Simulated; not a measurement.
# Charge state 0 of Be_Ga in GaBO3 (R-3c)

Wanted: the geometry of Be_Ga at charge 0 in GaBO3 (R-3c), and the states that it brings. We take a cell of 80 host atoms with 1 Ga taken out and 1 Be put in.

Main program and level: unnamed code; plane-wave PAW DFT, PBEsol and LDA; relaxation and single points of a defect supercell.

## Step 1: Set-up

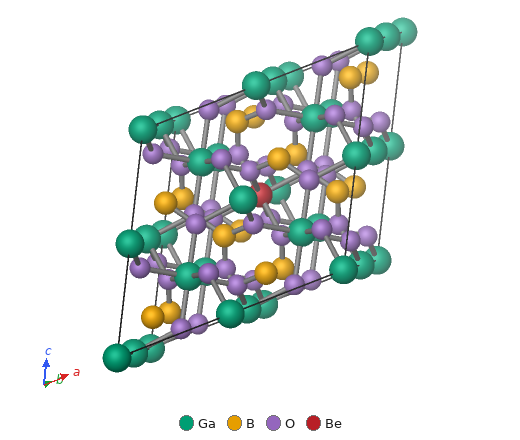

The starting structure, seen slightly off an axis (gallium teal, boron orange, oxygen purple, beryllium red). Bonds to atoms that aren't drawn are left out. Some periodic images of atoms are drawn too.

The cell holds 80 atoms: 15 Ga, 16 B, 48 O and 1 Be. Cell: a = 10.832 Å, b = 10.832 Å, c = 10.832 Å, α = 50.1°, β = 50.1°, γ = 50.1°. It derives from GaBO3 (space group R-3c). Nearest the centre at fractional (0.500, 0.500, 0.500): Be72 at 0.00 Å, O59 at 1.99 Å, O38 at 1.99 Å, O46 at 1.99 Å, O70 at 1.99 Å, O27 at 1.99 Å, O15 at 1.99 Å, B63 at 2.90 Å.

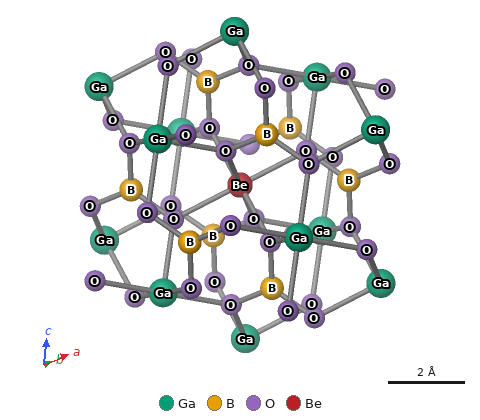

The atoms within 5 Å of the centre.

Known beforehand: the electronic dielectric constant, (3.90, 3.90, 3.48), and the static one, (10.39, 10.39, 11.08), computed on the host (DFPT, PBEsol).

The cell's shortest repeat is 9.2 Å.

The run is spin-polarised, with the moment locked to 1 μB.

## Step 2: Geometry, PBEsol

Each atom starts 0.05 Å or so off its site in a random direction: a symmetric start keeps its symmetry, and would miss off-centre moves and Jahn–Teller distortions. Forces are taken at the zone centre alone. The electron count is odd, so at least one spin is unpaired; this run locks the moment at 1 μB.

A first try with fixed occupations did not converge (80 cycles in all, 63 s). This run has a Fermi–Dirac width of 0.01 eV.

Input file q0_M1.relax_smeared/input.yaml:

```yaml
crystal:
  lattice:
    - [4.58490462, 2.64709591, 9.44984534]
    - [-4.58490462, 2.64709591, 9.44984534]
    - [0.0, -5.29419183, 9.44984534]
  atoms:
    - { symbol: Ga, position: [0.25, 0.25, 0.25] }
    - { symbol: Ga, position: [0.0, 0.0, 0.0] }
    - { symbol: B, position: [0.125, 0.125, 0.125] }
    - { symbol: B, position: [0.375, 0.375, 0.375] }
    - { symbol: O, position: [0.47446154, 0.27553846, 0.125] }
    - { symbol: O, position: [0.125, 0.47446154, 0.27553846] }
    - { symbol: O, position: [0.27553846, 0.125, 0.47446154] }
    - { symbol: O, position: [0.375, 0.02553846, 0.22446154] }
    - { symbol: O, position: [0.22446154, 0.375, 0.02553846] }
    - { symbol: O, position: [0.02553846, 0.22446154, 0.375] }
    - { symbol: Ga, position: [0.25, 0.25, 0.75] }
    - { symbol: Ga, position: [0.0, 0.0, 0.5] }
    - { symbol: B, position: [0.125, 0.125, 0.625] }
    - { symbol: B, position: [0.375, 0.375, 0.875] }
    - { symbol: O, position: [0.47446154, 0.27553846, 0.625] }
    - { symbol: O, position: [0.125, 0.47446154, 0.77553846] }
    - { symbol: O, position: [0.27553846, 0.125, 0.97446154] }
    - { symbol: O, position: [0.375, 0.02553846, 0.72446154] }
    - { symbol: O, position: [0.22446154, 0.375, 0.52553846] }
    - { symbol: O, position: [0.02553846, 0.22446154, 0.875] }
    - { symbol: Ga, position: [0.25, 0.75, 0.25] }
    - { symbol: Ga, position: [0.0, 0.5, 0.0] }
    - { symbol: B, position: [0.125, 0.625, 0.125] }
    - { symbol: B, position: [0.375, 0.875, 0.375] }
    - { symbol: O, position: [0.47446154, 0.77553846, 0.125] }
    - { symbol: O, position: [0.125, 0.97446154, 0.27553846] }
    - { symbol: O, position: [0.27553846, 0.625, 0.47446154] }
    - { symbol: O, position: [0.375, 0.52553846, 0.22446154] }
    - { symbol: O, position: [0.22446154, 0.875, 0.02553846] }
    - { symbol: O, position: [0.02553846, 0.72446154, 0.375] }
    - { symbol: Ga, position: [0.25, 0.75, 0.75] }
    - { symbol: Ga, position: [0.0, 0.5, 0.5] }
    - { symbol: B, position: [0.125, 0.625, 0.625] }
    - { symbol: B, position: [0.375, 0.875, 0.875] }
    - { symbol: O, position: [0.47446154, 0.77553846, 0.625] }
    - { symbol: O, position: [0.125, 0.97446154, 0.77553846] }
    - { symbol: O, position: [0.27553846, 0.625, 0.97446154] }
    - { symbol: O, position: [0.375, 0.52553846, 0.72446154] }
    - { symbol: O, position: [0.22446154, 0.875, 0.52553846] }
    - { symbol: O, position: [0.02553846, 0.72446154, 0.875] }
    - { symbol: Ga, position: [0.75, 0.25, 0.25] }
    - { symbol: Ga, position: [0.5, 0.0, 0.0] }
    - { symbol: B, position: [0.625, 0.125, 0.125] }
    - { symbol: B, position: [0.875, 0.375, 0.375] }
    - { symbol: O, position: [0.97446154, 0.27553846, 0.125] }
    - { symbol: O, position: [0.625, 0.47446154, 0.27553846] }
    - { symbol: O, position: [0.77553846, 0.125, 0.47446154] }
    - { symbol: O, position: [0.875, 0.02553846, 0.22446154] }
    - { symbol: O, position: [0.72446154, 0.375, 0.02553846] }
    - { symbol: O, position: [0.52553846, 0.22446154, 0.375] }
    - { symbol: Ga, position: [0.75, 0.25, 0.75] }
    - { symbol: Ga, position: [0.5, 0.0, 0.5] }
    - { symbol: B, position: [0.625, 0.125, 0.625] }
    - { symbol: B, position: [0.875, 0.375, 0.875] }
    - { symbol: O, position: [0.97446154, 0.27553846, 0.625] }
    - { symbol: O, position: [0.625, 0.47446154, 0.77553846] }
    - { symbol: O, position: [0.77553846, 0.125, 0.97446154] }
    - { symbol: O, position: [0.875, 0.02553846, 0.72446154] }
    - { symbol: O, position: [0.72446154, 0.375, 0.52553846] }
    - { symbol: O, position: [0.52553846, 0.22446154, 0.875] }
    - { symbol: Ga, position: [0.75, 0.75, 0.25] }
    - { symbol: Ga, position: [0.5, 0.5, 0.0] }
    - { symbol: B, position: [0.625, 0.625, 0.125] }
    - { symbol: B, position: [0.875, 0.875, 0.375] }
    - { symbol: O, position: [0.97446154, 0.77553846, 0.125] }
    - { symbol: O, position: [0.625, 0.97446154, 0.27553846] }
    - { symbol: O, position: [0.77553846, 0.625, 0.47446154] }
    - { symbol: O, position: [0.875, 0.52553846, 0.22446154] }
    - { symbol: O, position: [0.72446154, 0.875, 0.02553846] }
    - { symbol: O, position: [0.52553846, 0.72446154, 0.375] }
    - { symbol: Ga, position: [0.75, 0.75, 0.75] }
    - { symbol: Be, position: [0.5, 0.5, 0.5] }
    - { symbol: B, position: [0.625, 0.625, 0.625] }
    - { symbol: B, position: [0.875, 0.875, 0.875] }
    - { symbol: O, position: [0.97446154, 0.77553846, 0.625] }
    - { symbol: O, position: [0.625, 0.97446154, 0.77553846] }
    - { symbol: O, position: [0.77553846, 0.625, 0.97446154] }
    - { symbol: O, position: [0.875, 0.52553846, 0.72446154] }
    - { symbol: O, position: [0.72446154, 0.875, 0.52553846] }
    - { symbol: O, position: [0.52553846, 0.72446154, 0.875] }
  host:
    repeats: [2, 2, 2]
    atoms:
      - { symbol: Ga, position: [0.5, 0.5, 0.5] }
      - { symbol: Ga, position: [0.0, 0.0, 0.0] }
      # ... 8 more atoms of the perfect host
basis:
  ecutwfc: 420
  xc_grid: 2
hamiltonian:
  xc: pbesol
kpoints:
  mp_grid: { grid: [1, 1, 1] }
magnetization:
  spin_polarized: true
  initial_magnetization: 1
  spin_locking: { lock_magnetization: hard }
scf:
  occupations: { method: fermi_dirac, width: 0.01 }
  max_iter: 80
output:
  forces: true
  charged_corrections:
    epsilon: [3.9, 3.9, 3.48]
    static_epsilon: [10.39, 10.39, 11.08]
    defect_position: [0.5, 0.5, 0.5]
relax:
  f_tol: 0.02
  max_steps: 80
  random_displacement: { amplitude: 0.05, seed: 726 }
checkpoint:
  write: "../q0_M1.relax_smeared.run"
  compress: false
  write_wavefunctions: true
  write_every: 100000
```

The run is started by

```bash
$ dft run input.yaml --threads 4 --pin off --max-ram 6594MiB --backend cpu --events-out ev --progress --plain --runs-dir out
```

Numbers of over 12 decimals in the logs are rounded to 6 here.

Output:

```text
[... repeated set-up lines and file paths are left out, and long positions are rounded to six places ...]
Engine: dft, aarch64-unknown-linux-gnu
Pseudopotentials: kind: paw
Pseudopotential: Ga, paw, valence charge 13, recommended cutoff 420 eV (normal), Ga.paw
Pseudopotential: B, paw, valence charge 3, recommended cutoff 420 eV (normal), B.paw
Pseudopotential: O, paw, valence charge 6, recommended cutoff 420 eV (normal), O.paw
Pseudopotential: Be, paw, valence charge 2, recommended cutoff 420 eV (normal), Be.paw
Functional definition: PBEsol
  exchange = pbesol_x
  correlation = pbesol_c
Crystal: 80 atoms, lattice volume = 688.139 Å³
Basis set: ecut = 420 eV, 13447 PW (Γ), exchange–correlation on 150×150×150 points (8 copies of the dense FFT grid, shifted against one another)
Bands: 347, of which v1, the nominal top of the filled ones, is band 267 counted from 1 (266 counted from 0)
Symmetry: 1 space group operations
k-points: 1
Non-local potential: Ga, projectors of the file, l = 0: 2, l = 1: 2, l = 2: 3, l = 3: 1
Non-local potential: B, projectors of the file, l = 0: 2, l = 1: 2, l = 2: 1
Non-local potential: O, projectors of the file, l = 0: 2, l = 1: 2, l = 2: 1
Non-local potential: Be, projectors of the file, l = 0: 2, l = 1: 2, l = 2: 1
PAW form: soft (Blöchl's): semilocal exchange-correlation on the pseudo side does not see the compensation charge
PAW frozen core: Ga, regenerated for the run's functional, and the local potential with it (the file was generated under x = pbe(κ = 0.804, μ = 0.219515), c = pbe(β = 0.066725))
PAW frozen core: B, regenerated for the run's functional, and the local potential with it (the file was generated under x = pbe(κ = 0.804, μ = 0.219515), c = pbe(β = 0.066725))
PAW frozen core: O, regenerated for the run's functional, and the local potential with it (the file was generated under x = pbe(κ = 0.804, μ = 0.219515), c = pbe(β = 0.066725))
PAW frozen core: Be, regenerated for the run's functional, and the local potential with it (the file was generated under x = pbe(κ = 0.804, μ = 0.219515), c = pbe(β = 0.066725))
PAW one-centre angular grid: Ga, 590 points (default); XC on 64 Gauss nodes
PAW one-centre angular grid: B, 110 points (default); XC on 64 Gauss nodes
PAW one-centre angular grid: O, 110 points (default); XC on 64 Gauss nodes
PAW one-centre angular grid: Be, 110 points (default); XC on 64 Gauss nodes
Initial density: superposition of atomic densities (chi_scale 0.1, normalization cell, long waves kept (reshape's long-wave potential 0.36 eV rms))
Starting moments: Σ|m| = 1 μB on 80 of 80 sites
Initial wavefunctions: pseudopotential atomic-orbital guess
Functional: x = pbesol(κ = 0.804, μ = 0.123457), c = pbesol(β = 0.046)
SCF iter   1: F=—  HF=-85673.563714 eV  |F-HF|=—  |Δ(HF+E_count)|=         —  Δρ=6.66e-2 (↑6.33e-2 ↓6.66e-2)  dr2=6.65e1  dr2_m=5.77e-1  M=1.000 μB ∫|m|=1.039 μB  β_m=0.30  ethr=3.10e-3  ⟨swp⟩=6.0  Hψ=2693  notcnv=0  defer=16
preconditioner: auto → Resta (q_TF=auto, 2.615 Å⁻¹)  ε∞=3.9  [insulator: Δε(μ)=0.150 eV  Ē_g=19.308 eV  σ=0.010 eV  W_gap=1.00  n_scr=210 (ndim 8)  ℏωp=32.7 eV  f_vac=0.000  D(μ)=0.11/eV (n_scr^D=0)  ε∞_Penn≈3.9]
spin=Collinear: Resta preconditioning applied to the charge; magnetization (m = ρ↑ − ρ↓) channel mixes plain (no charge-response kernel on spin).
SCF iter   2: F=—  HF=-85659.344541 eV  |F-HF|=—  |Δ(HF+E_count)|=    1.42e1  Δρ=4.47e-2 (↑4.06e-2 ↓4.47e-2)  dr2=2.84e1  dr2_m=4.53e-1  M=1.000 μB ∫|m|=1.067 μB  β_m=0.49  ethr=3.10e-3  ⟨swp⟩=2.0  Hψ=1246  notcnv=0  defer=152
SCF iter   3: F=—  HF=-85653.169554 eV  |F-HF|=—  |Δ(HF+E_count)|=    6.17e0  Δρ=3.54e-2 (↑1.93e-2 ↓3.54e-2)  dr2=1.66e1  dr2_m=8.42e-1  M=1.000 μB ∫|m|=1.130 μB  β_m=0.45  ethr=3.10e-3  ⟨swp⟩=4.0  Hψ=1099  notcnv=0  defer=152
SCF iter   4: F=—  HF=-85650.231801 eV  |F-HF|=—  |Δ(HF+E_count)|=    2.94e0  Δρ=2.31e-2 (↑6.94e-3 ↓2.31e-2)  dr2=5.87e0  dr2_m=7.01e-1  M=1.000 μB ∫|m|=1.156 μB  β_m=0.54  ethr=3.10e-3  ⟨swp⟩=2.5  Hψ=841  notcnv=0  defer=148
SCF iter   5: F=—  HF=-85649.865364 eV  |F-HF|=—  |Δ(HF+E_count)|=   3.66e-1  Δρ=1.95e-2 (↑6.28e-3 ↓1.95e-2)  dr2=4.06e0  dr2_m=4.69e-1  M=1.000 μB ∫|m|=1.144 μB  β_m=0.49  ethr=1.10e-3  ⟨swp⟩=2.5  Hψ=1290  notcnv=0  defer=142
SCF iter   6: F=—  HF=-85649.472174 eV  |F-HF|=—  |Δ(HF+E_count)|=   3.93e-1  Δρ=1.17e-2 (↑2.62e-3 ↓1.17e-2)  dr2=1.42e0  dr2_m=1.93e-1  M=1.000 μB ∫|m|=1.123 μB  β_m=0.58  ethr=7.61e-4  ⟨swp⟩=3.0  Hψ=1023  notcnv=0  defer=142
SCF iter   7: F=—  HF=-85649.534433 eV  |F-HF|=—  |Δ(HF+E_count)|=   6.23e-2  Δρ=8.45e-3 (↑2.76e-3 ↓8.45e-3)  dr2=7.94e-1  dr2_m=9.33e-2  M=1.000 μB ∫|m|=1.131 μB  β_m=0.51  ethr=2.67e-4  ⟨swp⟩=2.5  Hψ=941  notcnv=0  defer=142
SCF iter   8: F=—  HF=-85649.487623 eV  |F-HF|=—  |Δ(HF+E_count)|=   4.68e-2  Δρ=6.75e-3 (↑1.06e-3 ↓6.75e-3)  dr2=4.54e-1  dr2_m=6.89e-2  M=1.000 μB ∫|m|=1.127 μB  β_m=0.59  ethr=1.49e-4  ⟨swp⟩=2.0  Hψ=731  notcnv=0  defer=142
SCF iter   9: F=—  HF=-85649.474014 eV  |F-HF|=—  |Δ(HF+E_count)|=   1.36e-2  Δρ=4.75e-3 (↑6.03e-4 ↓4.75e-3)  dr2=2.01e-1  dr2_m=3.36e-2  M=1.000 μB ∫|m|=1.118 μB  β_m=0.52  ethr=8.51e-5  ⟨swp⟩=3.0  Hψ=800  notcnv=0  defer=142
[...]
relax step   5: F+E_penalty+E_count = -85651.87783120 eV  Δ(F+E_penalty+E_count) = -4.544e-2 eV  max|allowed force component| = 3.349e-1 eV/Å  Δτ_max = 0.0841 Å  (12 SCF iters, dr2 threshold 5.85e-6 eV, accepted)
relax step   6: F+E_penalty+E_count = -85651.92270562 eV  Δ(F+E_penalty+E_count) = -4.487e-2 eV  max|allowed force component| = 4.348e-1 eV/Å  Δτ_max = 0.0817 Å  (10 SCF iters, dr2 threshold 4.97e-5 eV, accepted)
relax step   7: F+E_penalty+E_count = -85651.97367335 eV  Δ(F+E_penalty+E_count) = -5.097e-2 eV  max|allowed force component| = 3.827e-1 eV/Å  Δτ_max = 0.1539 Å  (13 SCF iters, dr2 threshold 1.00e-4 eV, accepted)
relax step   8: F+E_penalty+E_count = -85652.04181958 eV  Δ(F+E_penalty+E_count) = -6.815e-2 eV  max|allowed force component| = 2.931e-1 eV/Å  Δτ_max = 0.1950 Å  (11 SCF iters, dr2 threshold 1.00e-4 eV, accepted)
relax step   9: F+E_penalty+E_count = -85652.09127438 eV  Δ(F+E_penalty+E_count) = -4.945e-2 eV  max|allowed force component| = 2.170e-1 eV/Å  Δτ_max = 0.1300 Å  (13 SCF iters, dr2 threshold 5.04e-5 eV, accepted)
relax step  10: F+E_penalty+E_count = -85652.10668237 eV  Δ(F+E_penalty+E_count) = -1.541e-2 eV  max|allowed force component| = 7.664e-2 eV/Å  Δτ_max = 0.0324 Å  (10 SCF iters, dr2 threshold 2.58e-5 eV, accepted)
relax step  11: F+E_penalty+E_count = -85652.10846681 eV  Δ(F+E_penalty+E_count) = -1.784e-3 eV  max|allowed force component| = 3.598e-2 eV/Å  Δτ_max = 0.0089 Å  (14 SCF iters, dr2 threshold 7.32e-7 eV, accepted)
[...]
relax step  12: F+E_penalty+E_count = -85652.10870283 eV  Δ(F+E_penalty+E_count) = -2.360e-4 eV  max|allowed force component| = 8.917e-3 eV/Å  Δτ_max = 0.0021 Å  (12 SCF iters, accepted)
NSCF: frozen V_eff on 1 k-points
the band table was solved once a step of the walk had ended and its energy, with any forces and stress, was formed, with the checks that follow a solve (2701 applications of the Hamiltonian). They found nothing against the state; [...]
SCF converged after 12 iterations
Stability checked in part: among states of this total moment the steps that led to this state did not find it unstable. No probe was made; neither looks for a lower state of another moment (fixed_total_moment; see scf.lower_state_search)
Magnetization: 1.0000 μB (267.0000 up, 266.0000 down)
Absolute magnetization: 1.1017 μB (∫|ρ↑−ρ↓|, with the PAW one-centre terms)
Spin contamination: 0.0014 ħ² per cell (⟨S²⟩ above its minimum at these occupations)
Per-site moments (μB) at R_I (Å): [(0.0010687, 0.820857), (3.2224244766118745e-5, 0.821156), (-1.4172145215175663e-5, 0.570368), [... 77 left out ...]
Free energy (F): -85652.108703 eV
Harris-Foulkes:  -85652.108703 eV  (|F-HF|=4.81e-8)
Internal energy: -85652.094840 eV  (E = F + TS)
E sigma→0 (E₀):  -85652.101771 eV
Entropy (-TS):   -0.013863 eV (-0.173 meV/atom)
Fermi energy:    7.639291 (↑ 9.494403, ↓ 7.639291) eV
--- Per-component energies (eV) ---
  E_band       = -648.148035
  E_kinetic    = 11006.708889
  E_local      = -43508.678891  (includes V_loc(G=0)·N_el)
  E_nonlocal   = 9061.430476
  E_hartree    = 18494.956615
  E_xc         = -5011.831132
  E_vxc        = -5940.552019  (∫ρ·V_xc dr)
  E_paw        = -38023.994332  (= ΣΔE_a)
  E_vpaw       = -8257.088891  (= ΣTr[D̂ρ^β])
  E_aug_tail   = 0.118936  (compensation charges beyond the density's cutoff)
  E_ewald      = -37685.688794
  E_core_change = 14.883393  (= ΣΔE_core)
  E_smearing   = -0.013863  (= −TS)
  E_closure    = -0.000000  (closes the sum)
  Σ components = -85652.108703   (vs F -85652.108703, Δ=0.00e0)
--- Forces (eV/Å), atoms counted from 1 ---
  atom   1  Ga     0.00078566     0.00164728     0.00202051
  atom   2  Ga     0.00066928    -0.00147784     0.00199655
  [... 11 atoms left out ...]
  atom  14  B     -0.00860089     0.00379202     0.00467751
  atom  15  O      0.00339608    -0.00001279    -0.00089804
  [... 11 atoms left out ...]
  atom  27  O     -0.00161140     0.00005984    -0.00297811
  [... 5 atoms left out ...]
  atom  33  B      0.00158161     0.00471836    -0.00044208
  [... 4 atoms left out ...]
  atom  38  O      0.00166319    -0.00146485     0.00290819
  [... 5 atoms left out ...]
  atom  44  B      0.00082948    -0.00606819     0.00512254
  [... 1 atom left out ...]
  atom  46  O      0.00319113     0.00069211    -0.00160495
  [... 12 atoms left out ...]
  atom  59  O      0.00063141     0.00126819     0.00284723
  [... 10 atoms left out ...]
  atom  70  O     -0.00296595    -0.00093447     0.00077305
  [... 1 atom left out ...]
  atom  72  Be     0.00100473     0.00128491     0.00222787
  [... 8 atoms left out ...]
  max |Σ_I F_I| component: 4.91e-5 eV/Å
--- Band table (eV) ---
  k-point 0 ↑: bands = ["-12.5988", "-11.9777", "-11.9104", "-11.6636", [... 339 left out ...] "20.2457", "20.3218", "20.7227", "20.7660"]
  k-point 0 ↓: bands = ["-12.5841", "-11.9672", "-11.8832", "-11.6609", [... 339 left out ...] "20.2530", "20.3289", "20.7282", "20.7710"]
--- Relaxed structure (12 steps of the walk, 12 accepted, 0 SCFs on fresh bases) ---
  F+E_penalty+E_count = -85652.10870283 eV   max|allowed force component| = 8.917e-3 eV/Å
  atoms:
    - { symbol: Ga, position: [0.250429, 0.250446, 0.250700] }
    - { symbol: Ga, position: [-0.000327, -0.000277, -5.96131419984223e-5] }
    [... 11 atoms left out ...]
    - { symbol: B, position: [0.375763, 0.377016, 0.874964] }
    - { symbol: O, position: [0.473701, 0.281513, 0.617189] }
    [... 11 atoms left out ...]
    - { symbol: O, position: [0.281487, 0.616955, 0.473996] }
    [... 5 atoms left out ...]
    - { symbol: B, position: [0.129880, 0.622241, 0.624819] }
    [... 4 atoms left out ...]
    - { symbol: O, position: [0.373069, 0.528756, 0.730838] }
    [... 5 atoms left out ...]
    - { symbol: B, position: [0.874721, 0.375740, 0.377273] }
    [... 1 atom left out ...]
    - { symbol: O, position: [0.616897, 0.473769, 0.281742] }
    [... 12 atoms left out ...]
    - { symbol: O, position: [0.730580, 0.373086, 0.528980] }
    [... 10 atoms left out ...]
    - { symbol: O, position: [0.528724, 0.730596, 0.373391] }
    [... 1 atom left out ...]
    - { symbol: Be, position: [0.473781, 0.473842, 0.474079] }
    [... 8 atoms left out ...]
```

The job ended after 3 min (4 threads of Arm Neoverse V2, shared host; peak memory 1.9 GiB).

The steps of the relaxation:

```csv
step,energy less that of the first step (eV),largest force component (eV/Å)
1,0.0000,3.6932
2,-1.7304,2.0780
3,-2.2682,0.4595
4,-2.3769,0.3059
5,-2.4223,0.3349
6,-2.4672,0.4348
7,-2.5181,0.3827
8,-2.5863,0.2931
9,-2.6357,0.2170
10,-2.6511,0.0766
11,-2.6529,0.0360
12,-2.6532,0.0089
```

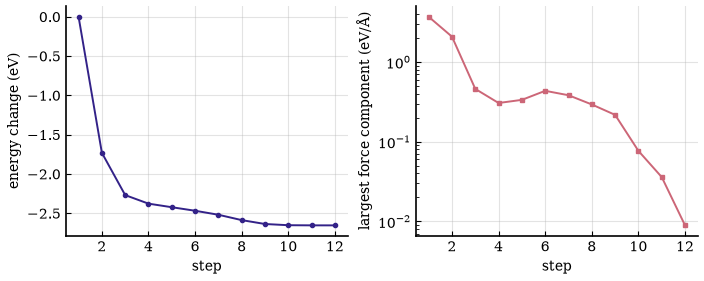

Energy and largest force along the relaxation.

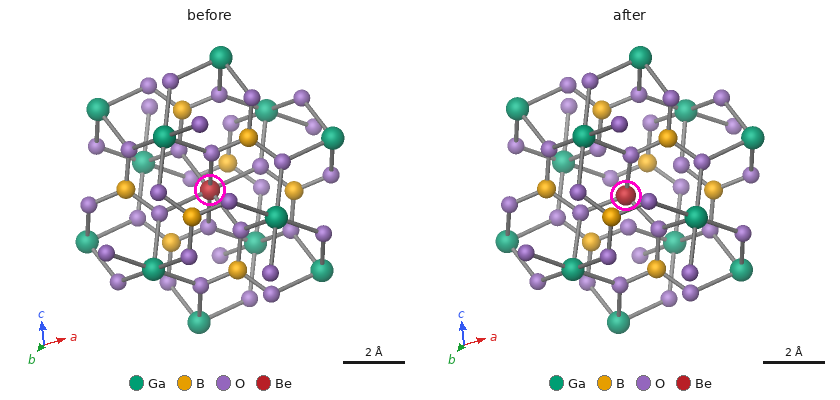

Before and after: the atoms that start within 5 Å of the centre. Be72, which moves most, is ringed if it is among them.

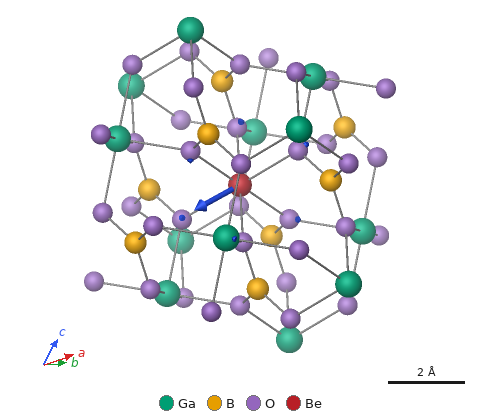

Displacements in the relaxation from the typed sites near the centre, exaggerated; the longest in the cell stands for 0.74 Å.

The atoms that moved most (Å, from the sites as typed, ahead of the random displacement):

```
atom      dx      dy      dz  length
Be72   0.000   0.000  -0.741   0.741
 O70  -0.013   0.035   0.072   0.081
 O38  -0.024  -0.029   0.071   0.080
 O59   0.037  -0.006   0.071   0.080
 O46  -0.034  -0.055  -0.026   0.069
 O15  -0.031   0.056  -0.026   0.069
 O27   0.064  -0.002  -0.026   0.069
 B33   0.035   0.008   0.017   0.040
```

The largest force component ends at 0.0089 eV/Å, within the tolerance of 0.02 eV/Å. The energy fell by 2.65 eV, counted from the randomly displaced start.

Neighbours of Be72 at the end:

```csv
atom,distance (Å)
O27,1.612
O15,1.612
O46,1.612
O38,2.584
O59,2.584
O70,2.584
B33,2.647
B53,2.647
B63,2.647
```

[end of part 1 of 3]

[Logs are printed without paths, hosts, clocks, repeated set-up lines and the standing remarks that a program may print on its own settings, such as how far it seeks lower states.]

[Hosts, paths, dates, database ids (printed as entryN), source tags and the programs' standing remarks are cut or masked in the printed files.]

[A defect's name tells the site on which it was built; relaxed atoms can leave that site.]

[For some hosts the program warned that the k-mesh of the response run may be too coarse for force constants and the static dielectric constant; such warnings are not shown here.]
